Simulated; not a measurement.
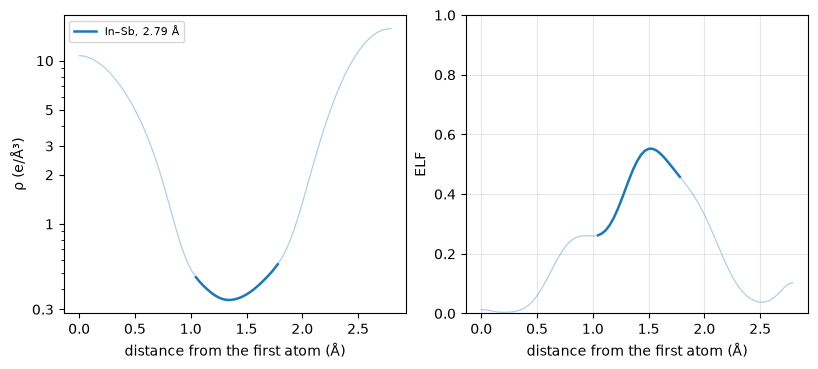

InSb. Valence electron density and ELF along straight lines between neighbouring atoms. Thin, pale parts lie inside the atomic spheres.

Space group I4/mmm; a structure from a database of computed crystals, not necessarily the ambient phase; changed on purpose from its base cell (strain +e along x and -e along y +0.0000, strain +e along z and -e/2 along x and y +0.1500); computed pressure about 6 GPa in this cell; PAW files of the earlier set (soft_1).

Theory: DFT PBEsol, scalar-relativistic, plane waves, PAW.

The density is the valence pseudo-density of a PAW calculation; it isn't the true density close to the nuclei.

What can be read from the curves?

In–Sb (2.79 Å): the density is about 0.35 e/Å³ at the midpoint; the ELF is about 0.50 at the midpoint.

The PBEsol single point behind this (2 atoms in its input) took 29 s of wall time on one thread of Arm Neoverse N1, with a peak memory of 0.44 GiB. The host was shared, and the program was a development build.
